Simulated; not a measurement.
**CHAl (triplet): wave-function methods side by side, def2-QZVPP**

Aim: climb from Hartree-Fock through coupled cluster for CHAl (triplet) at one geometry and basis, and see what each rung misses.

Program: an electronic-structure code, Gaussian basis. Level of theory: def2-QZVPP, core rule «outside noble gas», up to 6 orbitals frozen. These are calculated values, not measurements.

To be run: UHF; ROHF; CCSD(T) on UHF.

2 further runs of the same task are left out: 2 set aside as unsound or not needed. Runs told in other sessions of the task aren't counted.

**1. The system**

The geometry is a PBE0/def2-TZVP stationary point (not a proven minimum).

3 atoms, charge 0, spin multiplicity 3.

Atoms are counted from 1 here; the program's logs count them from 0.

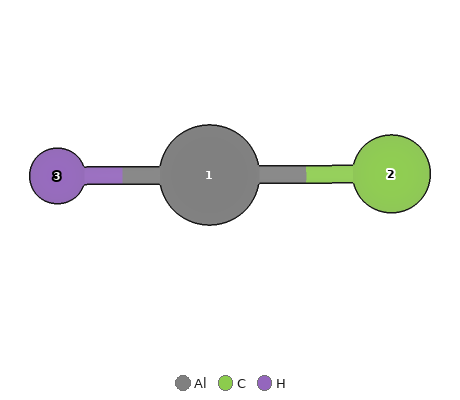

The structure; aluminium grey, carbon green, hydrogen purple; atoms are numbered from 1 in the order of the file.

Coordinates:

```xyz
3
CHAl
Al    0.00000    0.00000    0.10510
C     0.00000    0.00000   -1.81110
H     0.00000    0.00000    1.70600
```

In the tables R marks a restricted open-shell determinant and U an unrestricted one; energies count from the table's Hartree-Fock row.

**2. UHF**

in.yaml

```yaml
crystal:
  periodic: [false, false, false]
  atoms:
    - {symbol: Al, position_ang: [0.000000, 0.000000, 0.105100]}
    - {symbol: C, position_ang: [0.000000, 0.000000, -1.811100]}
    - {symbol: H, position_ang: [0.000000, 0.000000, 1.706000]}
basis:
  gaussian: {orbitals: "def2-QZVPP.json"}
magnetization: {spin_polarized: true, initial_magnetization: 2}
hamiltonian: {xc: hf}
output: {orbitals: {seedname: orbitals}}
```

Started as:

```
> dft run in.yaml --threads 1 --pin off --events-out ev --progress --plain --max-ram 2393MiB
```

Output:

```text
Functional definition: HF
  name "HF"
  cite "Fock, Z. Phys. 61, 126 (1930) doi:10.1007/BF01340294"
  parent pbe
  exchange = exact_x
  correlation = 0
727 factors; their error is unknown
mean field evaluation 1: about -7623.2873 eV, gradient 1.3e1 eV
mean field evaluation 2: about -7624.1829 eV, gradient 6.2e0 eV
mean field evaluation 4: about -7624.5180 eV, gradient 3.4e-1 eV
mean field evaluation 8: about -7624.5579 eV, gradient 4.1e-1 eV
mean field evaluation 16: about -7623.3239 eV, gradient 1.3e1 eV
mean field evaluation 32: about -7624.5541 eV, gradient 1.2e-1 eV
mean field evaluation 64: about -7623.7930 eV, gradient 5.4e0 eV
mean field evaluation 96: about -7623.4202 eV, gradient 2.8e0 eV
mean field evaluation 128: about -7621.7690 eV, gradient 4.3e0 eV
mean field evaluation 160: about -7620.9561 eV, gradient 3.2e0 eV
mean field evaluation 192: about -7623.2873 eV, gradient 1.3e1 eV
mean field -7624.56124502 eV, -280.1974576412 hartree, gradient 1.0e-5 eV, S^2 2.015423; 3 other end points of the search recorded, 0 dependent functions left out
reference -7624.56124502 eV, -280.1974576412 hartree; 11, 9 occupied and 146, 148 virtual orbitals, 727 factors
Total energy: -7624.56124502 eV, -280.1974576412 hartree
```

Wall time 11 s (1 thread of Arm Neoverse V2, shared host); peak memory 0.3 GiB.

From the report: ⟨S²⟩ of the determinant 2.015 (pure triplet: 2.00).

**3. ROHF**

in.yaml, as its differences from that of step 2:

```diff
@@ -8,3 +8,3 @@
   gaussian: {orbitals: "def2-QZVPP.json"}
-magnetization: {spin_polarized: true, initial_magnetization: 2}
+magnetization: {spin_polarized: false, initial_magnetization: 2}
 hamiltonian: {xc: hf}
```

The command is unchanged.

Output:

```text
Functional definition: HF
  name "HF"
  cite "Fock, Z. Phys. 61, 126 (1930) doi:10.1007/BF01340294"
  parent pbe
  exchange = exact_x
  correlation = 0
727 factors; their error is unknown
mean field evaluation 1: about -7623.4607 eV, gradient 1.5e1 eV
mean field evaluation 2: about -7623.9475 eV, gradient 8.7e0 eV
mean field evaluation 4: about -7624.4160 eV, gradient 4.8e-1 eV
mean field evaluation 8: about -7624.4560 eV, gradient 5.6e-1 eV
mean field evaluation 16: about -7624.4561 eV, gradient 3.8e-5 eV
mean field evaluation 32: about -7623.6684 eV, gradient 1.2e0 eV
mean field evaluation 64: about -7623.9893 eV, gradient 1.0e1 eV
mean field -7624.45609060 eV, -280.1935932876 hartree, gradient 3.8e-5 eV, S^2 2.000000; 4 other end points of the search recorded, 0 dependent functions left out
reference -7624.45609060 eV, -280.1935932876 hartree; 11, 9 occupied and 146, 148 virtual orbitals, 727 factors
Total energy: -7624.45609060 eV, -280.1935932876 hartree
```

Wall time 5.5 s (1 thread of Arm Neoverse V2, shared host); peak memory 0.29 GiB.

**4. CCSD(T) on UHF**

in.yaml, as its differences from that of step 3:

```diff
@@ -8,4 +8,3 @@
   gaussian: {orbitals: "def2-QZVPP.json"}
-magnetization: {spin_polarized: false, initial_magnetization: 2}
-hamiltonian: {xc: hf}
-output: {orbitals: {seedname: orbitals}}
+magnetization: {spin_polarized: true, initial_magnetization: 2}
+correlation: {method: ccsd_t, electrons: outside_noble_gas}
```

Started as:

```
> dft run in.yaml --threads 4 --pin off --events-out ev --progress --plain --max-ram 9574MiB
```

Output (excerpt; [...] marks lines left out):

```text
Functional definition: HF
  name "HF"
  cite "Fock, Z. Phys. 61, 126 (1930) doi:10.1007/BF01340294"
  parent pbe
[...]
926 factors; integrals over basis functions are off by at most 1.2e-3 eV
[...]
mean field -7624.56145945 eV, -280.1974655215 hartree, gradient 4.5e-6 eV, S^2 2.015423; 22 other end points of the search recorded, 0 dependent functions left out
determinant -7624.56145945 eV, -280.1974655215 hartree, with singles and doubles -7630.52312536 eV, -280.4165527027 hartree
determinant -7624.27952339 eV, -280.1871045623 hartree, with singles and doubles -7629.54395779 eV, -280.3805689581 hartree
determinant -7622.17290340 eV, -280.1096877055 hartree, with singles and doubles -7627.21559351 eV, -280.2950031491 hartree
determinant -7622.09088313 eV, -280.1066735161 hartree, with singles and doubles -7627.32929000 eV, -280.2991814179 hartree
[...]
determinant -7621.75863644 eV, -280.0944636756 hartree, with singles and doubles -7627.40161278 eV, -280.3018392313 hartree
determinant -7621.58220308 eV, -280.0879798693 hartree, with singles and doubles -7627.24081430 eV, -280.2959299961 hartree
determinant -7620.68980509 eV, -280.0551848481 hartree, with singles and doubles -7626.36513957 eV, -280.2637495433 hartree
6 core orbitals not correlated: weight in the atoms' cores, before any rotation towards them, 1.000 or more for the frozen orbitals, at most 0.000 for the correlated occupied ones
reference -7624.56145945 eV, -280.1974655215 hartree; 5, 3 occupied and 146, 148 virtual orbitals, 926 factors
second order -5.11011062 eV of doubles, -0.00000000 eV of singles
cycle   1  -5.74903760 eV  change   -3.9e-1 eV  update   2.7e-2
[...]
cycle  12  -5.77754459 eV  change    2.8e-6 eV  update   7.0e-6
perturbative correction -0.32819689 eV, -0.0120610133 hartree
Total energy: -7630.66720093 eV, -280.4218473822 hartree
```

Run time: 33 s. Hardware: 4 threads of Arm Neoverse V2, shared host; peak memory 1.6 GiB.

From the report: ⟨S²⟩ of the determinant 2.015 (pure triplet: 2.00); correlation -6.1057 eV; T1 0.033; largest double amplitude 0.04.

**5. Misses and costs**

No level here is safe as a reference; UCCSD(T) serves as a yardstick only. Rows without a time are mean-field rows or come out of runs for another level: lower rungs of the coupled-cluster runs, or the Hartree-Fock search.

| method | energy from the lowest ROHF (kcal/mol) | from UCCSD(T) (kcal/mol) | time |
| --- | --- | --- | --- |
| ROHF | 0.00 | +143.23 |  |
| UHF | -2.43 | +140.80 |  |
| UMP2 | -120.27 | +22.96 |  |
| UCCSD | -135.66 | +7.57 |  |
| UCCSD(T) | -143.23 | 0 | 33 s |

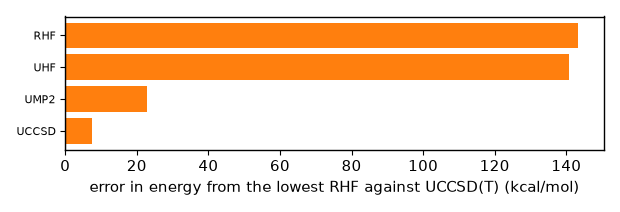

Deviations from UCCSD(T), method by method.

**6. What came out**

| quantity | value |
| --- | --- |
| UCCSD(T) from the ROHF energy | -6.2111 eV |
| UMP2 from UCCSD(T) | +22.96 kcal/mol |
